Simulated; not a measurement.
SnBH$_{4}$F: single-point calculation

- system: SnBH$_{4}$F
- method: RKS r2SCAN-D4/def2-TZVPP

The geometry is a minimum found at another level. The geometry comes from this level: PBE0-D4/def2-TZVP.

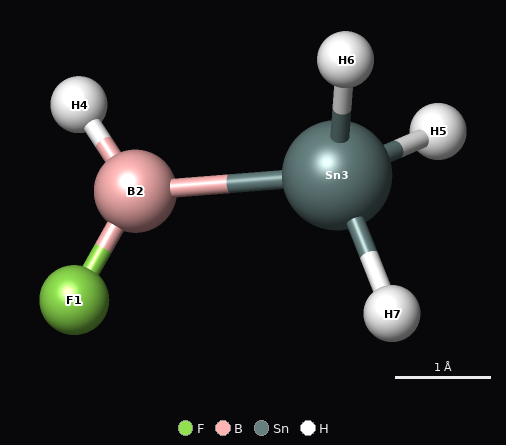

*The structure as given in the input (ball-and-stick view, seen at a tilt; atoms are numbered from 1 in the order of the input). Sticks mark near contacts.*

Bond lengths as drawn: B–F 1.32 Å, B–H 1.20 Å, B–Sn 2.27 Å and H–Sn 1.71 Å.

Results in brief:

- outcome: converged
- total energy: −9291.9791 eV
- mean-field energy: −9291.9554 eV
- dispersion energy: −0.0237 eV
- SCF solution under orbital rotations: stable
- hardware: 2 threads of Arm Neoverse V2, 23 GiB of memory available, shared host
- wall time: 3.4 s (CPU time 6.4 s)
- peak memory: 0.18 GiB

The input:
```yaml
crystal:
  periodic: [false, false, false]
  atoms:
    - {symbol: F, position_ang: [0.477028, -2.264249, 0.220143]}
    - {symbol: B, position_ang: [-0.377025, -1.271111, 0.359546]}
    - {symbol: Sn, position_ang: [0.234739, 0.835170, -0.231482]}
    - {symbol: H, position_ang: [-1.458225, -1.550523, 0.803904]}
    - {symbol: H, position_ang: [-0.814301, 1.438045, -1.439310]}
    - {symbol: H, position_ang: [0.103979, 1.886751, 1.110094]}
    - {symbol: H, position_ang: [1.833805, 0.925917, -0.822896]}
basis:
  gaussian: {orbitals: def2-TZVPP}
hamiltonian: {xc: r2scan, dispersion: d4}
```

Launched with:
```bash
dft run in.yaml --threads 2 --pin off --events-out ev --progress --plain --max-ram 4352MiB
```

The program's output:
```
Functional definition: r2SCAN
  name "r2SCAN"
  cite "Furness, Kaplan, Ning, Perdew & Sun, J. Phys. Chem. Lett. 11, 8208 (2020) doi:10.1021/acs.jpclett.0c02405"
  cite "Furness, Kaplan, Ning, Perdew & Sun, J. Phys. Chem. Lett. 11, 9248 (2020) doi:10.1021/acs.jpclett.0c03077"
  parent r2scan
  parameter k0 = 0.174
  parameter k1 = 0.065
  parameter a1 = 4.9479
  exchange = r2scan_x(k0 = k0, k1 = k1, a1 = a1)
  correlation = r2scan_c
949 factors; their error is unknown
mean field evaluation 1: about -9290.4909 eV, gradient 2.9e1 eV
mean field evaluation 2: about -9289.5636 eV, gradient 4.1e1 eV
mean field evaluation 4: about -9291.9563 eV, gradient 1.7e0 eV
mean field evaluation 8: about -9291.9664 eV, gradient 2.3e-2 eV
mean field evaluation 16: about -9291.9554 eV, gradient 4.3e-5 eV
mean field -9291.95542500 eV, -341.4730635550 hartree, gradient 4.3e-5 eV, S^2 0.000000; 0 other end points of the search recorded, 0 dependent functions left out
reference -9291.95544104 eV, -341.4730641447 hartree; 20, 20 occupied and 148, 148 virtual orbitals, 949 factors
Total energy: -9291.97914580 eV, -341.4739352785 hartree
```
